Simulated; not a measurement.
## SiC (P6_3mc): Si_C (site 2), q = −2

Aim: the structure, spin and electronic states of Si_C (site 2) in SiC (P6_3mc) with charge −2. The model is a cell of 108 host atoms with 1 C taken out and 1 Si put in.

Main program and level: unnamed code; plane-wave PAW DFT, r2SCAN; relaxation and single points of a defect supercell at fixed charge in a uniform background.

## 1. The starting structure

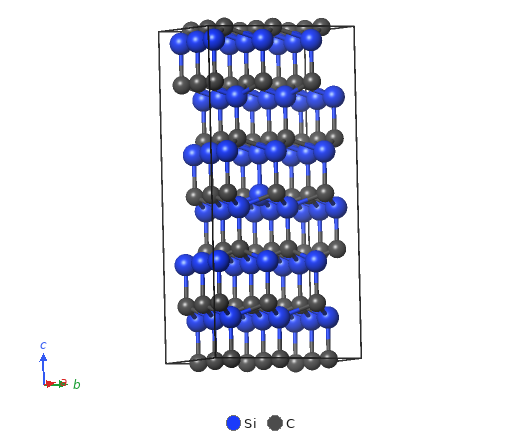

The cell as given, slightly off an axis (silicon blue, carbon dark grey). Some periodic images of atoms are drawn too.

The cell holds 108 atoms: 55 Si and 53 C. Its edges and angles: a = 9.236 Å, b = 9.236 Å, c = 15.108 Å, α = 90.0°, β = 90.0°, γ = 120.0°. It derives from SiC (space group P6_3mc). Nearest the centre at fractional (0.667, 0.667, 0.374): Si104 at 0.00 Å, Si62 at 1.88 Å, Si98 at 1.88 Å, Si50 at 1.88 Å, Si101 at 1.89 Å, C70 at 3.08 Å, C106 at 3.08 Å, C58 at 3.08 Å. The cell carries charge −2.

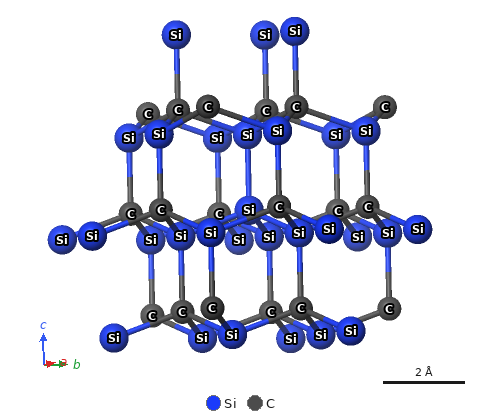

The atoms within 5 Å of the centre.

Known beforehand: the electronic dielectric constant, (7.09, 7.09, 7.35), and the static one, (10.43, 10.43, 10.95), computed on the host (DFPT, PBEsol, on the r2SCAN cell), and a cell off the functional's own equilibrium shifts the ionic part.

The cell's shortest repeat is 9.2 Å.

The total moment is held at 2 μB.

## 2. Relaxing the atoms, r2SCAN

Random displacements of about 0.05 Å break the site symmetry at the start, so that the relaxation can reach a distorted minimum if there is one. Forces are taken at one point at (¼, ¼, ¼). The cell holds 2 electrons more than the neutral one, with a uniform background that keeps it neutral on the whole. The moment is locked at 2 μB to get this spin state; other moments, where tried, are runs of their own.

qm2_M2.relax/input.yaml

```yaml
crystal:
  lattice:
    - [9.23599493, 0.0, 0.0]
    - [-4.61799746, 7.99860624, 0.0]
    - [0.0, 0.0, 15.1078644]
  atoms:
    - { symbol: Si, position: [0.11111111, 0.22222222, 0.8329854] }
    - { symbol: Si, position: [0.22222222, 0.11111111, 0.3329854] }
[... 2 atom lines left out ...]
    - { symbol: Si, position: [0.0, 0.0, 0.49972248] }
[... 2 atom lines left out ...]
    - { symbol: C, position: [0.0, 0.0, 0.37436694] }
[... 5 atom lines left out ...]
    - { symbol: Si, position: [0.22222222, 0.44444444, 0.3329854] }
[... 7 atom lines left out ...]
    - { symbol: C, position: [0.22222222, 0.44444444, 0.20799668] }
    - { symbol: C, position: [0.22222222, 0.44444444, 0.54152848] }
[... 2 atom lines left out ...]
    - { symbol: Si, position: [0.22222222, 0.77777778, 0.3329854] }
[... 1 atom line left out ...]
    - { symbol: Si, position: [0.11111111, 0.88888889, 0.16650102] }
    - { symbol: Si, position: [0.0, 0.66666667, 0.49972248] }
[... 2 atom lines left out ...]
    - { symbol: C, position: [0.0, 0.66666667, 0.37436694] }
[... 1 atom line left out ...]
    - { symbol: C, position: [0.22222222, 0.77777778, 0.20799668] }
[... 3 atom lines left out ...]
    - { symbol: Si, position: [0.55555556, 0.11111111, 0.3329854] }
[... 1 atom line left out ...]
    - { symbol: Si, position: [0.44444444, 0.22222222, 0.16650102] }
[... 9 atom lines left out ...]
    - { symbol: Si, position: [0.55555556, 0.44444444, 0.3329854] }
    - { symbol: Si, position: [0.55555556, 0.44444444, 0.66650102] }
    - { symbol: Si, position: [0.44444444, 0.55555556, 0.16650102] }
    - { symbol: Si, position: [0.33333333, 0.33333333, 0.49972248] }
[... 2 atom lines left out ...]
    - { symbol: C, position: [0.33333333, 0.33333333, 0.37436694] }
[... 1 atom line left out ...]
    - { symbol: C, position: [0.55555556, 0.44444444, 0.20799668] }
    - { symbol: C, position: [0.55555556, 0.44444444, 0.54152848] }
[... 2 atom lines left out ...]
    - { symbol: Si, position: [0.55555556, 0.77777778, 0.3329854] }
    - { symbol: Si, position: [0.55555556, 0.77777778, 0.66650102] }
    - { symbol: Si, position: [0.44444444, 0.88888889, 0.16650102] }
    - { symbol: Si, position: [0.33333333, 0.66666667, 0.49972248] }
[... 2 atom lines left out ...]
    - { symbol: C, position: [0.33333333, 0.66666667, 0.37436694] }
[... 1 atom line left out ...]
    - { symbol: C, position: [0.55555556, 0.77777778, 0.20799668] }
    - { symbol: C, position: [0.55555556, 0.77777778, 0.54152848] }
[... 2 atom lines left out ...]
    - { symbol: Si, position: [0.88888889, 0.11111111, 0.3329854] }
[... 2 atom lines left out ...]
    - { symbol: Si, position: [0.66666667, 0.0, 0.49972248] }
[... 2 atom lines left out ...]
    - { symbol: C, position: [0.66666667, 0.0, 0.37436694] }
[... 1 atom line left out ...]
    - { symbol: C, position: [0.88888889, 0.11111111, 0.20799668] }
    - { symbol: C, position: [0.88888889, 0.11111111, 0.54152848] }
[... 2 atom lines left out ...]
    - { symbol: Si, position: [0.88888889, 0.44444444, 0.3329854] }
[... 1 atom line left out ...]
    - { symbol: Si, position: [0.77777778, 0.55555556, 0.16650102] }
    - { symbol: Si, position: [0.66666667, 0.33333333, 0.49972248] }
[... 2 atom lines left out ...]
    - { symbol: C, position: [0.66666667, 0.33333333, 0.37436694] }
[... 1 atom line left out ...]
    - { symbol: C, position: [0.88888889, 0.44444444, 0.20799668] }
    - { symbol: C, position: [0.88888889, 0.44444444, 0.54152848] }
[... 2 atom lines left out ...]
    - { symbol: Si, position: [0.88888889, 0.77777778, 0.3329854] }
    - { symbol: Si, position: [0.88888889, 0.77777778, 0.66650102] }
    - { symbol: Si, position: [0.77777778, 0.88888889, 0.16650102] }
    - { symbol: Si, position: [0.66666667, 0.66666667, 0.49972248] }
[... 2 atom lines left out ...]
    - { symbol: Si, position: [0.66666667, 0.66666667, 0.37436694] }
[... 1 atom line left out ...]
    - { symbol: C, position: [0.88888889, 0.77777778, 0.20799668] }
    - { symbol: C, position: [0.88888889, 0.77777778, 0.54152848] }
    - { symbol: C, position: [0.77777778, 0.88888889, 0.04152848] }
  host:
    repeats: [3, 3, 1]
    atoms:
      - { symbol: Si, position: [0.33333333, 0.66666667, 0.8329854] }
      - { symbol: Si, position: [0.66666667, 0.33333333, 0.3329854] }
      # ... 10 more atoms of the perfect host
total_charge: -2
basis:
  ecutwfc: 500
  xc_grid: 2
hamiltonian:
  xc: r2scan
  pseudopotentials: { kind: paw, paw: { folder: soft_1 } }
kpoints:
  mp_grid: { grid: [1, 1, 1], shift: [0.25, 0.25, 0.25] }
magnetization:
  spin_polarized: true
  initial_magnetization: 2
  spin_locking: { lock_magnetization: hard }
scf:
  occupations: { method: fixed }
  max_iter: 100
output:
  forces: true
  charged_corrections:
    epsilon: [7.09, 7.09, 7.35]
    static_epsilon: [10.43, 10.43, 10.95]
    defect_position: [0.666667, 0.666667, 0.374367]
relax:
  f_tol: 0.02
  max_steps: 80
  random_displacement: { amplitude: 0.05, seed: 250 }
checkpoint:
  write: "../qm2_M2.relax.run"
  compress: false
  write_wavefunctions: true
  write_every: 100000
```

On the command line:

```sh
dft run input.yaml --threads 8 --pin off --max-ram 15073MiB --backend cpu --events-out ev --progress --plain --runs-dir out
```

Numbers of over 12 decimals in the logs are rounded to 6 here.

The log of the run:

```text
[... repeated set-up lines and file paths are left out, and long positions are rounded to six places ...]
Warning: This run holds its total moment fixed (magnetization.spin_locking.lock_magnetization: hard) and mixes its density by anderson or broyden (scf.mixing.algorithm, typed or taken by auto). [...]
Engine: dft, aarch64-unknown-linux-gnu
Pseudopotentials: kind: paw
Pseudopotential: Si, paw, valence charge 4, recommended cutoff 500 eV (meta_gga), soft_1/Si.paw
Pseudopotential: C, paw, valence charge 4, recommended cutoff 500 eV (meta_gga), soft_1/C.paw
Functional definition: r2SCAN
  parameter k0 = 0.174
  parameter k1 = 0.065
  parameter a1 = 4.9479
  exchange = r2scan_x(k0 = k0, k1 = k1, a1 = a1)
  correlation = r2scan_c
Crystal: 108 atoms, lattice volume = 1116.095 Å³
Basis set: ecut = 500 eV, 28399 PW (Γ), exchange–correlation on 144×144×240 points (8 copies of the dense FFT grid, shifted against one another)
Bands: 326, of which v1, the nominal top of the filled ones, is band 217 counted from 1 (216 counted from 0)
Symmetry: 1 space group operations
k-points: 1
Non-local potential: Si, projectors of the file, l = 0: 2, l = 1: 2, l = 2: 1
Non-local potential: C, projectors of the file, l = 0: 2, l = 1: 2, l = 2: 1
PAW form: soft (Blöchl's): semilocal exchange-correlation on the pseudo side does not see the compensation charge
PAW frozen core: Si, regenerated for the run's functional (the file was generated under x = pbe(κ = 0.804, μ = 0.219515), c = pbe(β = 0.066725))
PAW frozen core: C, regenerated for the run's functional (the file was generated under x = pbe(κ = 0.804, μ = 0.219515), c = pbe(β = 0.066725))
PAW one-centre angular grid: Si, 302 points (default); XC on 160 Gauss nodes
PAW one-centre angular grid: C, 302 points (default); XC on 219 of its mesh's 2255 points in the sphere
Initial density: superposition of atomic densities (chi_scale 0.1, normalization cell)
Starting moments: Σ|m| = 2 μB on 108 of 108 sites
Initial wavefunctions: pseudopotential atomic-orbital guess
Functional: x = r2scan, c = r2scan; τ floored in thin density (d = 2e-4 eV/Å³)
SCF iter   1: F=—  HF=-48554.899608 eV  |F-HF|=—  |Δ(HF+E_count)|=         —  Δρ=7.08e-2 (↑6.98e-2 ↓7.08e-2)  dr2=2.71e2  dr2_τ=7.27e0  dr2_m=1.48e-2  M=2.000 μB ∫|m|=2.000 μB  β_m=1.20  ethr=3.10e-3  ⟨swp⟩=5.0  Hψ=2236  notcnv=0  defer=210
preconditioner: auto → Resta (q_TF=auto, 2.331 Å⁻¹)  ε∞=3.9  [insulator: Δε(μ)=0.222 eV  Ē_g=13.689 eV  n_scr=244 (ndim 8)  ℏωp=23.2 eV  f_vac=0.000  ε∞_Penn≈3.9]
spin=Collinear: Resta preconditioning applied to the charge; magnetization (m = ρ↑ − ρ↓) channel mixes plain (no charge-response kernel on spin).
SCF iter   2: F=—  HF=-48502.397371 eV  |F-HF|=—  |Δ(HF+E_count)|=    5.25e1  Δρ=4.11e-2 (↑4.11e-2 ↓4.11e-2)  dr2=8.92e1  dr2_τ=3.66e-1  dr2_m=7.12e-4  M=2.000 μB ∫|m|=2.073 μB  β_m=1.20  ethr=3.10e-3  ⟨swp⟩=3.0  Hψ=1115  notcnv=0  defer=213  κ⁻¹=1.0e0(r=1)
SCF iter   3: F=—  HF=-48485.903552 eV  |F-HF|=—  |Δ(HF+E_count)|=    1.65e1  Δρ=1.56e-2 (↑1.56e-2 ↓1.56e-2)  dr2=7.62e0  dr2_τ=3.37e-2  dr2_m=9.06e-4  M=2.000 μB ∫|m|=2.146 μB  β_m=1.20  ethr=3.10e-3  ⟨swp⟩=3.0  Hψ=1003  notcnv=0  defer=212  κ⁻¹=6.3e-2(r=2)
SCF iter   4: F=—  HF=-48486.588365 eV  |F-HF|=—  |Δ(HF+E_count)|=   6.85e-1  Δρ=1.02e-2 (↑1.02e-2 ↓1.02e-2)  dr2=2.66e0  dr2_τ=1.42e-2  dr2_m=8.74e-5  M=2.000 μB ∫|m|=2.119 μB  β_m=1.20  ethr=1.76e-3  ⟨swp⟩=3.0  Hψ=931  notcnv=0  defer=214  κ⁻¹=3.8e-3(r=3)
SCF iter   5: F=—  HF=-48487.012185 eV  |F-HF|=—  |Δ(HF+E_count)|=   4.24e-1  Δρ=1.27e-3 (↑1.27e-3 ↓1.22e-3)  dr2=8.94e-2  dr2_τ=7.29e-4  dr2_m=2.97e-4  M=2.000 μB ∫|m|=2.088 μB  β_m=1.20  ethr=6.14e-4  ⟨swp⟩=2.5  Hψ=829  notcnv=0  defer=214  κ⁻¹=8.8e-5(r=4)
SCF iter   6: F=—  HF=-48487.019729 eV  |F-HF|=—  |Δ(HF+E_count)|=   7.54e-3  Δρ=6.45e-4 (↑6.45e-4 ↓6.42e-4)  dr2=4.09e-2  dr2_τ=1.92e-4  dr2_m=3.98e-4  M=2.000 μB ∫|m|=2.106 μB  β_m=1.20  ethr=2.06e-5  ⟨swp⟩=3.0  Hψ=780  notcnv=0  defer=214  κ⁻¹=4.3e-5(r=5)
SCF iter   7: F=—  HF=-48487.019690 eV  |F-HF|=—  |Δ(HF+E_count)|=   3.93e-5  Δρ=5.46e-4 (↑5.35e-4 ↓5.46e-4)  dr2=1.57e-2  dr2_τ=4.97e-5  dr2_m=5.09e-5  M=2.000 μB ∫|m|=2.101 μB  β_m=1.20  ethr=9.42e-6  ⟨swp⟩=2.0  Hψ=450  notcnv=0  defer=214  κ⁻¹=7.4e-6(r=6)
SCF iter   8: F=—  HF=-48487.021518 eV  |F-HF|=—  |Δ(HF+E_count)|=   1.83e-3  Δρ=1.90e-4 (↑1.90e-4 ↓1.87e-4)  dr2=4.91e-3  dr2_τ=6.33e-6  dr2_m=2.53e-5  M=2.000 μB ∫|m|=2.100 μB  β_m=1.20  ethr=3.62e-6  ⟨swp⟩=3.0  Hψ=780  notcnv=0  defer=214  κ⁻¹=7.9e-7(r=7)
SCF iter   9: F=—  HF=-48487.020920 eV  |F-HF|=—  |Δ(HF+E_count)|=   5.98e-4  Δρ=1.21e-4 (↑1.21e-4 ↓1.20e-4)  dr2=4.80e-4  dr2_τ=2.17e-6  dr2_m=1.43e-6  M=2.000 μB ∫|m|=2.099 μB  β_m=1.20  ethr=1.13e-6  ⟨swp⟩=1.0  Hψ=652  notcnv=0  defer=214  κ⁻¹=7.7e-7(r=8)
SCF iter  10: F=—  HF=-48487.021097 eV  |F-HF|=—  |Δ(HF+E_count)|=   1.78e-4  Δρ=3.17e-5 (↑3.10e-5 ↓3.17e-5)  dr2=1.06e-4  dr2_τ=2.59e-7  dr2_m=1.56e-6  M=2.000 μB ∫|m|=2.096 μB  β_m=1.20  ethr=1.11e-7  ⟨swp⟩=2.0  Hψ=772  notcnv=0  defer=214  κ⁻¹=4.7e-7(r=8)
[...]
relax step   6: F+E_penalty+E_count = -48494.75795154 eV  Δ(F+E_penalty+E_count) = -1.098e-4 eV  max|allowed force component| = 7.256e-3 eV/Å  Δτ_max = 0.0010 Å  (7 SCF iters, accepted)
NSCF: frozen V_eff on 1 k-points
the band table was solved once a step of the walk had ended and its energy, with any forces and stress, was formed, with the checks that follow a solve (3496 applications of the Hamiltonian). They found nothing against the state; [...]
iter 1 solved again at ethr=5.91e-12 eV; its pass at ethr=3.10e-3 eV (dr2=2.56e-8 eV) is discarded
SCF iter   1: F=—  HF=-48494.757952 eV  |F-HF|=—  |Δ(HF+E_count)|=         —  Δρ=7.86e-7 (↑7.81e-7 ↓7.86e-7)  dr2=2.58e-8  dr2_τ=9.84e-11  dr2_m=5.44e-11  M=2.000 μB ∫|m|=2.092 μB  β_m=1.20  ethr=5.91e-12  ⟨swp⟩=1.0  Hψ=1810  notcnv=0
SCF iter   2: F=-48494.757952 eV  HF=-48494.757952 eV  |F-HF|=3.64e-9  |Δ(HF+E_count)|=   2.13e-9  Δρ=5.74e-7 (↑5.74e-7 ↓5.74e-7)  dr2=8.99e-9  dr2_τ=5.05e-11  dr2_m=1.21e-11  M=2.000 μB ∫|m|=2.092 μB  ethr=5.91e-12  ⟨swp⟩=3.0  Hψ=1096  notcnv=0
SCF 7 converged in 2 iterations: F = -48494.757952 eV  dr2 = 8.99e-9
NSCF: frozen V_eff on 1 k-points
the band table was solved once a step of the walk had ended and its energy, with any forces and stress, was formed, with the checks that follow a solve (2128 applications of the Hamiltonian). They found nothing against the state; [...]
SCF converged after 2 iterations
Stability not checked: this state was not tested for a lower state beside it, because the mixer in use, unlike msr1, does not test its closes by its own steps (another_mixer; see scf.mixing.algorithm and scf.lower_state_search)
Magnetization: 2.0000 μB (218.0000 up, 216.0000 down)
Absolute magnetization: 2.0963 μB (∫|ρ↑−ρ↓|, with the PAW one-centre terms)
Spin contamination: 0.0017 ħ² per cell (⟨S²⟩ above its minimum at these occupations)
Per-site moments (μB) at R_I (Å): [(0.00270451, 0.775569), (0.00345705, 0.765319), (0.00547191, 0.776402), [... 105 left out ...]
Free energy (F): -48494.757952 eV
Harris-Foulkes:  -48494.757952 eV  (|F-HF|=3.64e-9)
Internal energy: -48494.757952 eV  (E = F + TS)
E sigma→0 (E₀):  -48494.757952 eV
Fermi energy:    12.172367 (↑ 12.172367, ↓ 9.750352) eV
--- Per-component energies (eV) ---
  E_band       = 1416.138332
  E_kinetic    = 7224.500724
  E_local      = -5087.782620  (includes V_loc(G=0)·N_el)
  E_nonlocal   = 2395.703722
  E_hartree    = 1741.480622
  E_xc         = -5515.623356
  E_vxc        = -6394.148955  (∫ρ·V_xc dr)
  E_paw        = -33895.263516  (= ΣΔE_a)
  E_vpaw       = -502.395557  (= ΣTr[D̂ρ^β])
  E_aug_tail   = 0.000816  (compensation charges beyond the density's cutoff)
  E_vtau       = 297.298873  (kinetic-family band-sum trace: ∫τ·v_τ [+ j·A + Jᵃ·Aᵃ] dr)
  E_ewald      = -15352.257506
  E_core_change = -5.516836  (= ΣΔE_core)
  E_smearing   = -0.000000  (= −TS)
  E_closure    = 0.000000  (closes the sum)
  E_deformation_potential = -36.393836  (in the stress; not in F)
  Σ components = -48494.757952   (vs F -48494.757952, Δ=0.00e0)
--- Forces (eV/Å), atoms counted from 1 ---
  atom   1  Si     0.00137586    -0.00009679    -0.00022038
  atom   2  Si     0.00003509     0.00166532     0.00126566
  [... 47 atoms left out ...]
  atom  50  Si    -0.00021431     0.00633542     0.00201739
  [... 7 atoms left out ...]
  atom  58  C      0.00072627    -0.00034556    -0.00052287
  [... 3 atoms left out ...]
  atom  62  Si     0.00274016    -0.00216810     0.00179390
  [... 5 atoms left out ...]
  atom  68  C     -0.00002816     0.00045492    -0.00195596
  [... 1 atom left out ...]
  atom  70  C      0.00103626    -0.00044620    -0.00061095
  [... 9 atoms left out ...]
  atom  80  C      0.00060212    -0.00074671    -0.00069365
  [... 17 atoms left out ...]
  atom  98  Si    -0.00297242    -0.00196630     0.00136296
  [... 2 atoms left out ...]
  atom 101  Si    -0.00056977    -0.00099221    -0.00784617
  [... 2 atoms left out ...]
  atom 104  Si     0.00061549    -0.00193535     0.00224053
  [... 1 atom left out ...]
  atom 106  C     -0.00018788     0.00017102    -0.00051829
  [... 2 atoms left out ...]
  max |Σ_I F_I| component: 6.31e-2 eV/Å
--- Charged-cell corrections in eV (Makov–Payne, q = -2.000 e, ε = [10.430, 10.430, 10.950]) ---
  F (periodic)     = -48494.757952  (uncorrected; the corrections below are reported, never added to it)
  E_corr1          = +0.666091  (monopole, q²α_M/2ε̄L, of the cell on which ε is isotropic)
  F Makov-Payne    = -48494.091861  (F + E_corr1; no measured alignment; for a localised charge, not one spread in a band: unchecked)
  no potential alignment in this run, which stands beside a crystal: run the host's input off dft write-host-input, and read the two finished runs by dft place-levels (neither reads a slab, a wire or a sheet, whose cell leaves a vacuum)
--- Band table (eV) ---
  k-point 0 ↑: bands = ["-6.4459", "-6.1667", "-5.9772", "-5.9280", [... 318 left out ...] "18.1745", "18.1835", "18.2193", "18.2506"]
  k-point 0 ↓: bands = ["-6.4141", "-6.1347", "-5.9464", "-5.8972", [... 318 left out ...] "18.2101", "18.2229", "18.2610", "18.2924"]
--- Relaxed structure (6 steps of the walk, 6 accepted, 0 SCFs on fresh bases) ---
  F+E_penalty+E_count = -48494.75795154 eV   max|allowed force component| = 7.256e-3 eV/Å
  atoms:
    - { symbol: Si, position: [0.112433, 0.220832, 0.832889] }
    - { symbol: Si, position: [0.220913, 0.112463, 0.332512] }
    [... 47 atoms left out ...]
    - { symbol: Si, position: [0.539609, 0.417827, 0.326274] }
    [... 7 atoms left out ...]
    - { symbol: C, position: [0.552670, 0.440103, 0.203298] }
    [... 3 atoms left out ...]
    - { symbol: Si, position: [0.539352, 0.793837, 0.326054] }
    [... 5 atoms left out ...]
    - { symbol: C, position: [0.325848, 0.668439, 0.375146] }
    [... 1 atom left out ...]
    - { symbol: C, position: [0.552788, 0.780923, 0.203129] }
    [... 9 atoms left out ...]
    - { symbol: C, position: [0.664824, 0.007429, 0.375089] }
    [... 17 atoms left out ...]
    - { symbol: Si, position: [0.915422, 0.793623, 0.326292] }
    [... 2 atoms left out ...]
    - { symbol: Si, position: [0.665714, 0.667312, 0.517737] }
    [... 2 atoms left out ...]
    - { symbol: Si, position: [0.664479, 0.668934, 0.375082] }
    [... 1 atom left out ...]
    - { symbol: C, position: [0.893468, 0.780844, 0.203316] }
    [... 2 atoms left out ...]
```

Elapsed: 4.5 min, on 8 threads of Arm Neoverse V1, shared host; peak memory 5.4 GiB.

Step by step:

```csv
step,energy less that of the first step (eV),largest force component (eV/Å)
1,0.0000,11.2605
2,-6.2715,2.3258
3,-7.7241,0.2843
4,-7.7273,0.1527
5,-7.7367,0.0225
6,-7.7368,0.0073
```

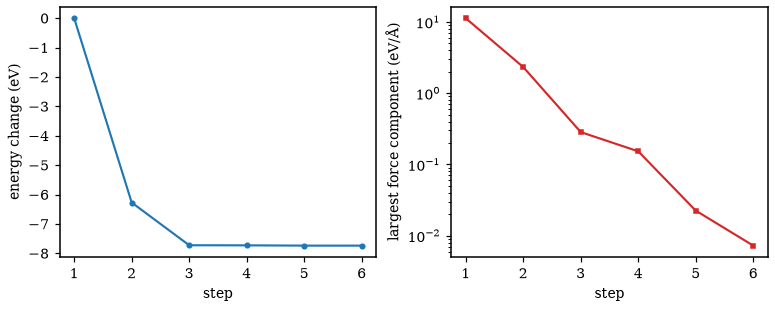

Energy and largest force along the relaxation.

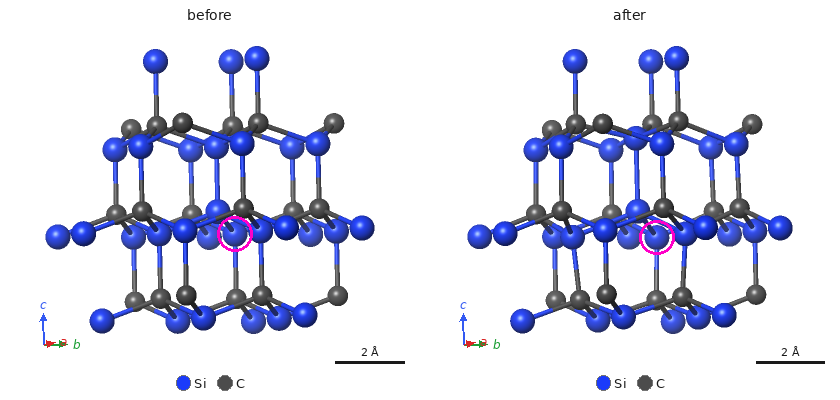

Before and after: the atoms that start within 5 Å of the centre. Si62, which moves most, is ringed if it is among them.

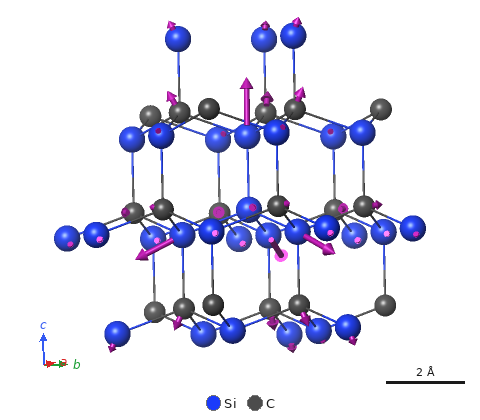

Displacements in the relaxation from the typed sites near the centre, exaggerated, the mean shift taken out; the longest in the cell stands for 0.28 Å.

The atoms that moved most (Å, from the sites as typed, ahead of the random displacement, the mean shift of all atoms taken out):

```csv
atom,dx,dy,dz,length
Si62,-0.223,0.128,-0.109,0.279
Si101,-0.011,0.005,0.268,0.268
Si98,0.173,0.127,-0.105,0.239
Si50,-0.023,-0.213,-0.106,0.239
C71,-0.043,0.021,0.080,0.093
C70,-0.039,0.025,-0.078,0.090
C59,-0.007,-0.042,0.078,0.089
C107,0.031,0.023,0.078,0.087
```

The largest force component ends at 0.0073 eV/Å, within the tolerance of 0.02 eV/Å. The energy fell by 7.74 eV, counted from the randomly displaced start.

Neighbours of Si104 at the end:

```csv
atom,distance (Å)
Si62,2.133
Si98,2.138
Si50,2.140
Si101,2.155
C80,3.125
C68,3.125
C8,3.126
C56,3.126
C32,3.129
C92,3.129
C70,3.154
C71,3.156
C58,3.176
C106,3.176
C107,3.179
C59,3.181
```

(Continued in part 2 of 2.)

[Logs are printed without paths, hosts, clocks, repeated set-up lines and the standing remarks that a program may print on its own settings, such as how far it seeks lower states.]

[Hosts, paths, dates, database ids (printed as entryN), source tags and the programs' standing remarks are cut or masked in the printed files.]

[A defect's name tells the site on which it was built; relaxed atoms can leave that site.]

[For some hosts the program warned that the k-mesh of the response run may be too coarse for force constants and the static dielectric constant; such warnings are not shown here.]
